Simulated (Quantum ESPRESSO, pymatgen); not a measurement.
# Lattice constants of Ru: measured and computed

Ruthenium, hexagonal, space group P6₃/mmc (No. 194), with a = 2.706 Å and c = 4.282 Å, as measured (Zapiski Vserossijskogo Mineralogicheskogo Obshchestva 127, 41 (1998)). The cell and the atoms were relaxed at zero pressure with four functionals in Quantum ESPRESSO.

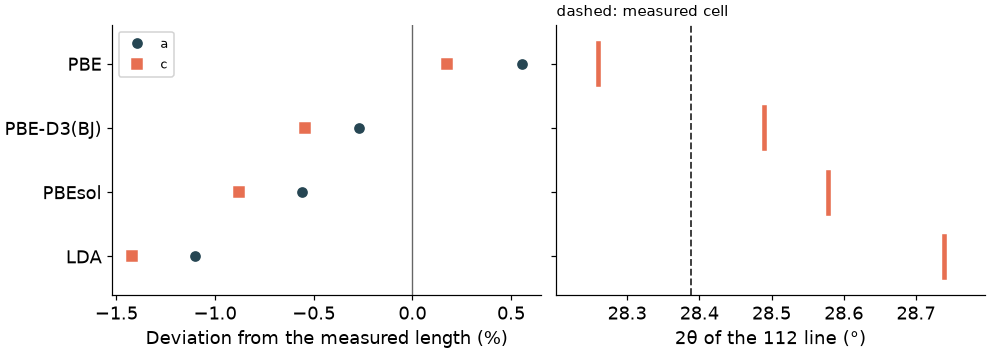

PBE-D3(BJ) comes closest to the measured volume (−1.1 %); LDA gives the smallest cell (−3.6 %) and PBE the largest (+1.3 %). LDA, PBEsol and PBE follow in their usual order: LDA binds most strongly, PBE least. The dispersion correction in PBE-D3(BJ) makes the cell's volume 2.3 % smaller than with PBE alone. In a powder pattern that matters: with Ag Kα radiation (0.5609 Å) the (112) line stands at 28.39° for the measured cell and between 28.26° and 28.74° for the computed ones. The computed cells leave out thermal expansion and zero-point motion, which usually make a real cell slightly larger; the temperature of the measurement isn't recorded.

| functional | a (Å) | c (Å) | volume (%) |
| --- | --- | --- | --- |
| measured | 2.706 | 4.282 |  |
| LDA | 2.676 | 4.221 | −3.6 |
| PBEsol | 2.691 | 4.244 | −2.0 |
| PBE-D3(BJ) | 2.698 | 4.259 | −1.1 |
| PBE | 2.721 | 4.290 | +1.3 |

What the underlying runs cost (Ru), on shared hosts:

| program | run | level | atoms | k-mesh | cutoff | hardware | wall time |
| --- | --- | --- | --- | --- | --- | --- | --- |
| pymatgen | X-ray powder pattern | – | – | – | – | 4 threads of Arm Neoverse V1 | 2 s |
| Quantum ESPRESSO's pw.x | cell relaxation | PBE | 2 | 14×14×8 | 544.2 eV | 4 MPI ranks of Arm Neoverse V1 | 36 s |
| Quantum ESPRESSO's pw.x | cell relaxation | LDA | 2 | 14×14×8 | 544.2 eV | 4 MPI ranks of Arm Neoverse V1 | 36 s |
| Quantum ESPRESSO's pw.x | cell relaxation | PBE-D3(BJ) | 2 | 14×14×8 | 544.2 eV | 4 MPI ranks of Arm Neoverse V1 | 32 s |
| Quantum ESPRESSO's pw.x | cell relaxation | PBEsol | 2 | 14×14×8 | 544.2 eV | 4 MPI ranks of Arm Neoverse V1 | 37 s |

[This study's Quantum ESPRESSO runs used version 7.5.]
